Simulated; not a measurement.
**Run report: SiH$_{4}$O, geometry relaxation**

System: SiH$_{4}$O.
Method: RKS PBE0-D4/def2-TZVP.

Figures and captions count atoms from 1; the log counts them from 0 in places.

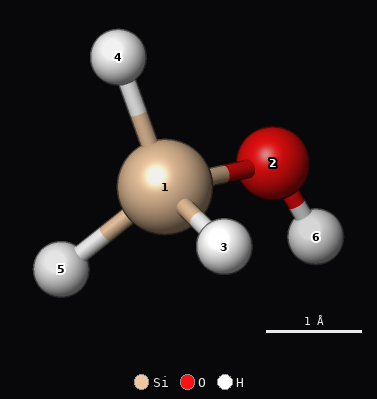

The starting structure (ball-and-stick view, seen at a tilt; atoms are numbered from 1 in the order of the input).

Input
```yaml
crystal:
  periodic: [false, false, false]
  atoms:
    - {symbol: Si, position_ang: [-0.187892, -0.009252, 1.159384]}
    - {symbol: O, position_ang: [0.078630, -0.480918, 2.724801]}
    - {symbol: H, position_ang: [0.018039, 1.455657, 1.021735]}
    - {symbol: H, position_ang: [0.823254, -0.772913, 0.390411]}
    - {symbol: H, position_ang: [-1.568977, -0.365474, 0.743377]}
    - {symbol: H, position_ang: [-0.480931, -0.096397, 3.399883]}
basis:
  gaussian: {orbitals: def2-TZVP}
hamiltonian: {xc: pbe0, dispersion: d4}
relax: {f_tol: 0.005, max_steps: 200}
```

Run on 4 threads of Arm Neoverse V2, 23 GiB of memory available, shared host.

Launched with:
```bash
dft run in.yaml --threads 4 --pin off --events-out ev --progress --plain --max-ram 9574MiB
```

Output
```
Functional definition: PBE0
  name "PBE0"
  cite "Adamo & Barone, J. Chem. Phys. 110, 6158 (1999) doi:10.1063/1.478522"
  cite "Perdew, Burke & Ernzerhof, Phys. Rev. Lett. 77, 3865 (1996) doi:10.1103/PhysRevLett.77.3865"
  parent pbe
  parameter a = 0.25
  parameter kappa = 0.804
  parameter beta = 0.06672455060314922
  exchange = (1 - a)*pbe_x(kappa = kappa, mu = beta*pi^2/3) + a*exact_x
  correlation = pbe_c(beta = beta)
595 factors; their error is unknown
mean field evaluation 1: about -9982.1493 eV, gradient 5.1e1 eV
mean field evaluation 2: about -9974.1071 eV, gradient 8.3e1 eV
mean field evaluation 4: about -9986.1814 eV, gradient 1.1e0 eV
mean field evaluation 8: about -9986.2223 eV, gradient 1.8e-1 eV
mean field -9986.22232891 eV, -366.9869016827 hartree, gradient 4.3e-5 eV, S^2 0.000000; 0 other end points of the search recorded, 0 dependent functions left out
the calculation of the forces begins
reference -9986.22235437 eV, -366.9869026186 hartree; 13, 13 occupied and 79, 79 virtual orbitals, 595 factors
relax step   1: F+E_penalty+E_count = -9986.27529659 eV  Δ(F+E_penalty+E_count) = +0.000e0 eV  max|allowed force component| = 4.854e-1 eV/Å  Δτ_max = 0.0000 Å  (22 SCF iters, accepted)
these checks for a lower state are left out or cut short: starts, cluster_reference, orbital_swaps, neighbouring_geometries, increment
595 factors; their error is unknown
mean field evaluation 16: about -9986.1922 eV, gradient 1.1e0 eV
mean field -9986.23256099 eV, -366.9872777048 hartree, gradient 8.5e-6 eV, S^2 0.000000; 0 other end points of the search recorded, 0 dependent functions left out
the calculation of the forces begins
reference -9986.23258641 eV, -366.9872786392 hartree; 13, 13 occupied and 79, 79 virtual orbitals, 595 factors
relax step   2: F+E_penalty+E_count = -9986.28552999 eV  Δ(F+E_penalty+E_count) = -1.023e-2 eV  max|allowed force component| = 1.863e-1 eV/Å  Δτ_max = 0.0251 Å  (28 SCF iters, accepted)
these checks for a lower state are left out or cut short: starts, cluster_reference, orbital_swaps, neighbouring_geometries, increment
595 factors; their error is unknown
mean field -9986.23318045 eV, -366.9873004698 hartree, gradient 8.4e-6 eV, S^2 0.000000; 0 other end points of the search recorded, 0 dependent functions left out
the calculation of the forces begins
reference -9986.23320584 eV, -366.9873014026 hartree; 13, 13 occupied and 79, 79 virtual orbitals, 595 factors
relax step   3: F+E_penalty+E_count = -9986.28617288 eV  Δ(F+E_penalty+E_count) = -6.429e-4 eV  max|allowed force component| = 3.953e-2 eV/Å  Δτ_max = 0.0032 Å  (28 SCF iters, accepted)
these checks for a lower state are left out or cut short: starts, cluster_reference, orbital_swaps, neighbouring_geometries, increment
595 factors; their error is unknown
mean field evaluation 32: about -9986.2333 eV, gradient 5.3e-5 eV
mean field -9986.23325949 eV, -366.9873033741 hartree, gradient 1.0e-5 eV, S^2 0.000000; 0 other end points of the search recorded, 0 dependent functions left out
the calculation of the forces begins
reference -9986.23328486 eV, -366.9873043064 hartree; 13, 13 occupied and 79, 79 virtual orbitals, 595 factors
relax step   4: F+E_penalty+E_count = -9986.28625854 eV  Δ(F+E_penalty+E_count) = -8.566e-5 eV  max|allowed force component| = 1.440e-2 eV/Å  Δτ_max = 0.0023 Å  (20 SCF iters, accepted)
these checks for a lower state are left out or cut short: starts, cluster_reference, orbital_swaps, neighbouring_geometries, increment
595 factors; their error is unknown
mean field -9986.23328805 eV, -366.9873044238 hartree, gradient 1.3e-5 eV, S^2 0.000000; 0 other end points of the search recorded, 0 dependent functions left out
the calculation of the forces begins
reference -9986.23331342 eV, -366.9873053560 hartree; 13, 13 occupied and 79, 79 virtual orbitals, 595 factors
relax step   5: F+E_penalty+E_count = -9986.28628723 eV  Δ(F+E_penalty+E_count) = -2.870e-5 eV  max|allowed force component| = 1.436e-3 eV/Å  Δτ_max = 0.0030 Å  (20 SCF iters, accepted)
```

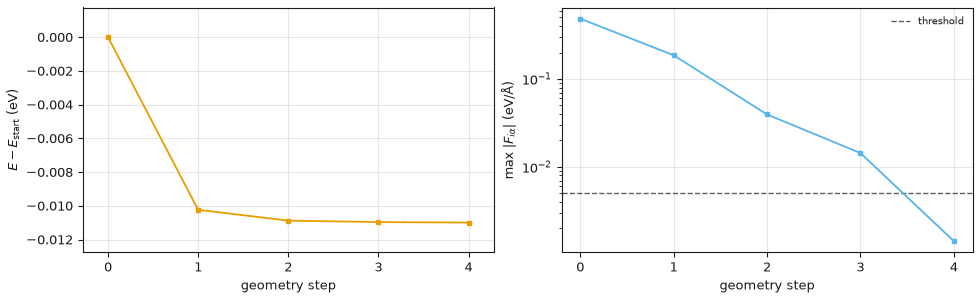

Progress of the relaxation, step by step (the first geometry is step 0 here and step 1 in the log).

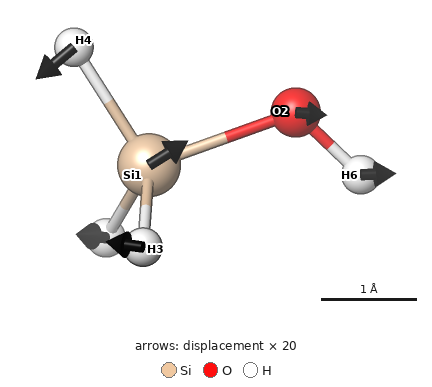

The starting structure with the displacements as black arrows, magnified 20 times (ball-and-stick view, seen at a tilt). The two geometries are laid on each other by the best rigid fit. Over 4 geometry steps the energy falls by 0.011 eV. Largest force component: 0.49 eV/Å at the start, 0.0014 eV/Å at the end. The atom that moves furthest after the best rigid fit is H4 (0.027 Å). By element the largest moves are H 0.027 Å, Si 0.025 Å, O 0.017 Å. Distances before and after: Si1–O2 1.657 → 1.648 Å. Among the angles that change: O2–Si1–H4 103.5° → 105.9°. (Atoms are counted from 1 in the order of the input.)

```
595 factors; their error is unknown
mean field -9986.23328805 eV, -366.9873044238 hartree, gradient 1.7e-5 eV, S^2 0.000000; 1 other end points of the search recorded, 0 dependent functions left out
the calculation of the forces begins
reference -9986.23331342 eV, -366.9873053560 hartree; 13, 13 occupied and 79, 79 virtual orbitals, 595 factors
Total energy: -9986.28631260 eV, -366.9892530401 hartree
Atom 0 at    -0.180117    -0.019306     1.180588 Å, force    -0.001414     0.001238     0.000015 eV/Å
Atom 1 at     0.075922    -0.481063     2.741542 Å, force    -0.000354     0.000151     0.001021 eV/Å
Atom 2 at     0.013695     1.446261     1.002300 Å, force     0.000114    -0.001396    -0.000359 eV/Å
Atom 3 at     0.812467    -0.760342     0.369688 Å, force    -0.000699     0.000505     0.000670 eV/Å
Atom 4 at    -1.557553    -0.356737     0.726665 Å, force     0.001436     0.000119    -0.000123 eV/Å
Atom 5 at    -0.482291    -0.098111     3.418809 Å, force     0.000918    -0.000615    -0.001224 eV/Å
Dipole moment:    -0.203949     0.160864     0.110408 e Å
```

Trajectory as extended XYZ (Å, eV, eV/Å), 5 frames, from step=1 to step=5
```
6
Properties=species:S:1:pos:R:3:forces:R:3 step=1 energy=-9986.27530
Si   -0.1879   -0.0093    1.1594    0.1964  -0.2462   0.4854
O     0.0786   -0.4809    2.7248   -0.0540   0.0671  -0.1286
H     0.0180    1.4557    1.0217   -0.0367   0.0378  -0.1289
H     0.8233   -0.7729    0.3904   -0.0786   0.0877  -0.1248
H    -1.5690   -0.3655    0.7434   -0.0229   0.0536  -0.1266
H    -0.4809   -0.0964    3.3999   -0.0042   0.0001   0.0235
6
Properties=species:S:1:pos:R:3:forces:R:3 step=2 energy=-9986.28553
Si   -0.1802   -0.0188    1.1782    0.0527  -0.0738   0.1812
O     0.0785   -0.4838    2.7450   -0.0359   0.0598  -0.1863
H     0.0111    1.4464    1.0025    0.0104   0.0100  -0.0024
H     0.8143   -0.7619    0.3697   -0.0194   0.0162   0.0043
H    -1.5581   -0.3542    0.7272   -0.0077  -0.0110  -0.0056
H    -0.4834   -0.0969    3.4171   -0.0002  -0.0012   0.0088
6
Properties=species:S:1:pos:R:3:forces:R:3 step=3 energy=-9986.28617
Si   -0.1801   -0.0192    1.1801    0.0264  -0.0291   0.0395
O     0.0779   -0.4828    2.7420   -0.0277   0.0291  -0.0324
H     0.0119    1.4461    1.0033    0.0067   0.0085  -0.0022
H     0.8135   -0.7614    0.3706   -0.0108   0.0097  -0.0021
H    -1.5578   -0.3551    0.7279   -0.0069  -0.0072  -0.0046
H    -0.4833   -0.0968    3.4156    0.0123  -0.0110   0.0018
6
Properties=species:S:1:pos:R:3:forces:R:3 step=4 energy=-9986.28626
Si   -0.1801   -0.0194    1.1812    0.0079  -0.0058  -0.0071
O     0.0770   -0.4821    2.7419   -0.0144   0.0122   0.0020
H     0.0139    1.4460    1.0032   -0.0009   0.0009   0.0008
H     0.8121   -0.7600    0.3694   -0.0003   0.0003  -0.0001
H    -1.5574   -0.3570    0.7276   -0.0011   0.0006   0.0007
H    -0.4834   -0.0968    3.4164    0.0089  -0.0083   0.0037
6
Properties=species:S:1:pos:R:3:forces:R:3 step=5 energy=-9986.28629
Si   -0.1801   -0.0193    1.1806   -0.0014   0.0012   0.0000
O     0.0759   -0.4811    2.7415   -0.0004   0.0002   0.0010
H     0.0137    1.4463    1.0023    0.0001  -0.0014  -0.0004
H     0.8125   -0.7603    0.3697   -0.0007   0.0005   0.0007
H    -1.5576   -0.3567    0.7267    0.0014   0.0001  -0.0001
H    -0.4823   -0.0981    3.4188    0.0009  -0.0006  -0.0012
```

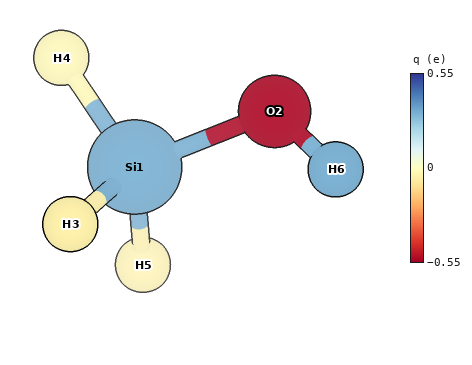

Mulliken charges, as the colour of each atom (ball-and-stick view, seen at a tilt; atoms are numbered from 1 in the order of the input; Mulliken charges depend strongly on the basis). By element: Si +0.33, O −0.53 and H −0.05 to +0.32 e.

Results in brief

| quantity | value |
| --- | --- |
| outcome | converged |
| total energy | −9986.2863 eV |
| mean-field energy | −9986.2333 eV |
| dispersion energy | −0.0530 eV |
| SCF solution under orbital rotations | stable |
| largest force (length of the vector) at the end | 0.002 eV/Å |
| dipole moment | 1.36 D |
| wall time | 2.6 s (CPU time 8.6 s) |
| peak memory | 0.49 GiB |
